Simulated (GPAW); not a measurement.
# Energy-loss spectra of SnS2 (Berndtite-2T) at finite momentum

What would EELS show for SnS2 (Berndtite-2T) at finite q? The cell comes from an older database entry, whose edges can differ from later determinations, mostly by under a per cent.

Main program and level: GPAW 26.7.0; DFT, PBE, plane-wave PAW (GPAW data sets), scalar-relativistic, RPA, finite momentum transfer.

The database entry behind the starting cell differs from later determinations by our own check (c about 0.5 % short), so it need not match the best structure at ambient conditions.

## 1. Starting point

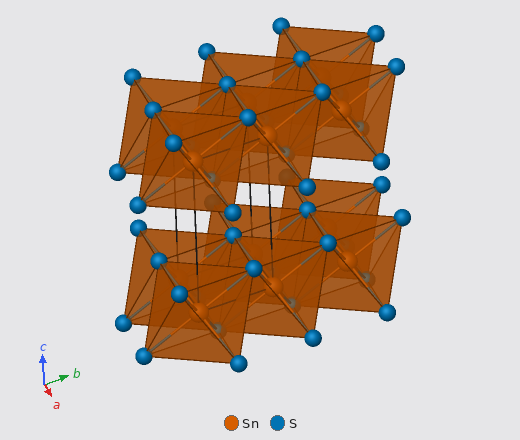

The starting structure, seen slightly off an axis (tin orange, sulfur blue). 1×2×1 cells are drawn. Some periodic images of atoms are drawn too.

Coordinates:

```
Sn S
1.0
     3.63900    0.00000    0.00000
    -1.81950    3.15147    0.00000
     0.00000    0.00000    5.86800
Sn S
1 2
Direct
  0.00000 0.00000 0.00000
  0.66667 0.33333 0.75000
  0.33333 0.66667 0.25000
```

## 2. Ground state

First the ground state: is it a metal or has it a gap?

This step: DFT, PBE, plane-wave PAW (GPAW data sets), scalar-relativistic, ground state (GPAW 26.7.0).

Input file gs.py:

```python
from ase import Atoms
from ase.dft.bandgap import bandgap
from gpaw import GPAW, PW, FermiDirac

atoms = Atoms(['Sn', 'S', 'S'],
              cell=[[3.639000000016, 0.000000000000, 0.000000000000],
                    [-1.819500000008, 3.151466444386, 0.000000000000],
                    [0.000000000000, 0.000000000000, 5.868000000000]],
              scaled_positions=[[0.000000000000, 0.000000000000, 0.000000000000],
                                [0.666666666667, 0.333333333333, 0.750000000000],
                                [0.333333333333, 0.666666666667, 0.250000000000]],
              pbc=[True, True, True])
atoms.calc = GPAW(mode=PW(500), xc='PBE', kpts={'size': (7, 7, 4), 'gamma': True},
                  occupations=FermiDirac(0.05), maxiter=150, txt='gs.txt')
print('energy (eV)', atoms.get_potential_energy())
print('Fermi level (eV)', atoms.calc.get_fermi_level())
print('valence electrons', atoms.calc.get_number_of_electrons())
print('gap (eV)', bandgap(atoms.calc, output=None)[0])
print('direct gap (eV)', bandgap(atoms.calc, direct=True, output=None)[0])
atoms.calc.write('gs.gpw')
```

Run with:

```bash
> OMP_NUM_THREADS=1 python gs.py
```

Numbers of over 12 decimals in the logs are rounded to 6 here.

The program printed:

```text
__  _  _
 | _ |_)|_||  |
 |__||  | ||/\| - 26.7.0

Versions:
  Python: 3.12.14
  ASE:    3.29.0
  Numpy:  2.5.5
  Scipy:  1.18.1
  Libxc:  7.0.0

Input parameters:
  mode=PW(ecut=500.0),
  kpts=MonkhorstPack(size=(7, 7, 4), gamma=True),
  maxiter=150,
  occupations=Occupations(name='fermi-dirac', width=0.05, fixmagmom=False),
  xc=XC(name='PBE')

Diagonalizing LCAO Hamiltonian
Converting LCAO to pw mode

            S

[...]
|         15 |        10.215 |     0.000 |
|         16 |        10.215 |     0.000 |

Gap: 1.469 eV
Transition (v -> c):
  (s=0, k=0, n=12, [0.00, 0.00, 0.00]) -> (s=0, k=18, n=13, [0.43, 0.00, -0.25])
Direct/indirect transitions are different
Direct gap: 1.939 eV
Transition at: (s=0, k=18, n=12, [0.43, 0.00, -0.25])

--- standard output ---
energy (eV) -13.325814
Fermi level (eV) 5.521702
valence electrons 26.0
gap (eV) 1.468635
direct gap (eV) 1.939460
[key lines of the parts left out:]
Converged in 9 steps
Free energy:     -13.325814
dipole moment: (-6.043604, -10.467828, -19.490995)  # |e|*Ang
```

Elapsed: 18 s, on 1 thread of Arm Neoverse N1, shared host; peak memory 0.16 GiB.

This step gave:

```
energy                 : -13.33 eV
Fermi energy           : 5.522 eV
gap on the k-mesh      : 1.469 eV
direct gap on the mesh : 1.939 eV
electrons              : 26
```

There is a gap, 1.47 eV on this mesh (points off the mesh can give less).

## 3. Bands for the response

The response needs many more empty bands than the density does.

This step: DFT, PBE, plane-wave PAW (GPAW data sets), scalar-relativistic, bands at fixed density (GPAW 26.7.0).

Input file nscf.py:

```python
from ase.dft.bandgap import bandgap
from gpaw import GPAW, FermiDirac

calc = GPAW('gs.gpw').fixed_density(kpts={'size': (10, 10, 6), 'gamma': True}, nbands=52, convergence={'bands': 46},
                                    occupations=FermiDirac(0.001), txt='nscf.txt')
print('gap (eV)', bandgap(calc, output=None)[0])
print('direct gap (eV)', bandgap(calc, direct=True, output=None)[0])
print('top band over the Fermi level (eV)', min(calc.get_eigenvalues(kpt=k)[45] for k in range(len(calc.get_ibz_k_points()))) - calc.get_fermi_level())
calc.write('full.gpw', mode='all')
```

Run with:

```bash
> OMP_NUM_THREADS=1 python nscf.py
```

The program printed:

```text
Diagonalizing LCAO Hamiltonian
Converting LCAO to pw mode
convergence criteria:
- Maximum integral of absolute [eigenst]ate change: 4e-08 eV^2 / valence electron
maximum number of iterations: 150

SCF iterations
|iter     |      energy | eigst |  dens |
|iter:   1||             | +3.62 |       |
|iter:   2||             | +2.30 |       |
|iter:   3||             | +1.35 |       |
[...]
|iter:  12||             | -6.92 |       |
|iter:  13||             | -7.39 |       |
|iter:  14||             | -7.86c|       |
SCF steps: 14
  __  _  _
 | _ |_)|_||  |
 |__||  | ||/\| - 26.7.0

Versions:
  Python: 3.12.14
  ASE:    3.29.0
  Numpy:  2.5.5
  Scipy:  1.18.1
  Libxc:  7.0.0

Input parameters:
  mode=PW(ecut=500.0),
  convergence={'bands': 46},
  gpts=array([20, 20, 32]),
  kpts=MonkhorstPack(size=(10, 10, 6), gamma=True),
  maxiter=150,
  nbands=52,
  occupations=Occupations(name='fermi-dirac', width=0.001, fixmagmom=False),
  parallel={},
  xc=XC(name='PBE')

--- standard output ---
gap (eV) 1.444209
direct gap (eV) 1.971524
top band over the Fermi level (eV) 28.245418
```

It took 3.1 min on 1 thread; peak memory 0.28 GiB.

Read-outs, printed or worked out from the files:

- gap on the k-mesh: 1.444 eV
- direct gap on the mesh: 1.972 eV

## 4. Loss at finite momentum

At finite momentum transfer the loss function −Im 1/ε shows plasmons and single-particle transitions.

This step: DFT, PBE, plane-wave PAW (GPAW data sets), scalar-relativistic, RPA, finite momentum transfer (GPAW 26.7.0).

Input file eels.py:

```python
import numpy as np
from gpaw.response.df import DielectricFunction

df = DielectricFunction('full.gpw', frequencies={'type': 'nonlinear', 'domega0': 0.03, 'omega2': 8},
                        ecut=60,
                        eta=0.1,
                        nbands=46,
                        txt='df.txt')
for i, q_c in enumerate([[0.1000000000, 0.0000000000, 0.0000000000], [0.2000000000, 0.0000000000, 0.0000000000], [0.5000000000, 0.0000000000, 0.0000000000]]):
    df.get_eels_spectrum(xc='RPA', q_c=np.array(q_c), filename=f'eels_{i}.csv')
```

Run with:

```bash
> OMP_NUM_THREADS=1 python eels.py
```

The program printed:

```text
Using integrator: PointIntegrator
NonLinearFrequencyDescriptor(from 0.000 to 52.232 eV, 471 points)
Nonperiodic BCs:  [False False False]
Using integrator: PointIntegrator
NonLinearFrequencyDescriptor(from 0.000 to 52.232 eV, 471 points)
Nonperiodic BCs:  [False False False]

Calculating chi0 body with:
    Ground state adapter containing:
    Number of spins: 1
    Number of kpoints: 600
    Number of irreducible kpoints: 72
    Number of completely occupied states: 13
    Number of partially occupied states: 13

    Linear response parametrization:
    q_c: [0.1, 0.0, 0.0]
    Number of frequency points: 471
    Planewave cutoff: 60.0
    Number of bands: 46
    Number of planewaves: 76
    Broadening (eta): 0.1

Integrating chi0 body.

Symmetries of q_c:
    Direct symmetries (Uq -> q): 2
    Indirect symmetries (TUq -> q): 0
In total 2 allowed symmetries.

330 groups of equivalent kpoints. 45.000000% reduction.

Integral kind: spectral function
```

Elapsed: 1.9 min, on 1 thread; peak memory 0.36 GiB.

This step gave:

```
centre of weight of the strongest loss peak in the window : 18.70 eV
```

The loss function −Im 1/ε(q,E) has structure finer than the step of the table below, so its rows give means over 2 eV, whole bins alone (the curve runs from 0 to 28.2 eV). Peaks (eV: height): q = 0.20 Å⁻¹ 17.8: 2.44, 28.0: 0.884; q = 0.40 Å⁻¹ 18.0: 2.08, 28.0: 0.898; q = 1.00 Å⁻¹ 22.4: 1.49.

The momentum lies along (0.87, 0.50, 0.00); shown as far as the bands summed reach, 28 eV. The loss function −Im 1/ε(q,E) by energy loss; means over each step:

```
energy loss (eV)  q = 0.20 Å⁻¹  q = 0.40 Å⁻¹  q = 1.00 Å⁻¹
               2        0.0111        0.0121        0.0137
               4        0.0473        0.0481        0.0479
               6        0.0957        0.0808        0.0721
               8         0.209         0.200         0.195
              10         0.309         0.351         0.282
              12         0.507         0.474         0.345
              14         0.849         0.750         0.444
              16          1.45          1.17         0.481
              18          2.22          1.90         0.727
              20          1.79          1.86          1.08
              22          1.33          1.47          1.36
              24         0.641         0.756          1.41
              26         0.522         0.599          1.15
```

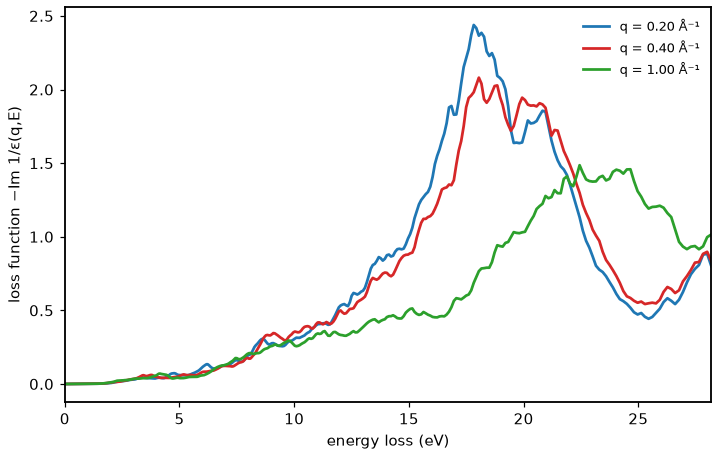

Loss function −Im 1/ε(q,E), plotted against energy loss.

## 5. Results

| Quantity | Value |
| --- | --- |
| centre of weight of the strongest loss peak in the window (loss at finite momentum, q = 0.20 per Å) | 18.7 eV |

What this shows: At q = 0.20 Å⁻¹ the loss function has distinct maxima near 17.9 eV and 20.9 eV. Heights and fine structure depend on the k-mesh and the broadening typed. The window ends at 28 eV, and stronger loss can lie above it. Excitons are missing, and the PBE gap sets the onset of loss too low as a rule.

[Machine, clock and banner lines and Python warnings are left out of the logs.]

[Logs are printed without paths, hosts, clocks, repeated set-up lines and the standing remarks that a program may print on its own settings, such as how far it seeks lower states.]

[Hosts, paths, dates, database ids (printed as entryN), source tags and the programs' standing remarks are cut or masked in the printed files.]
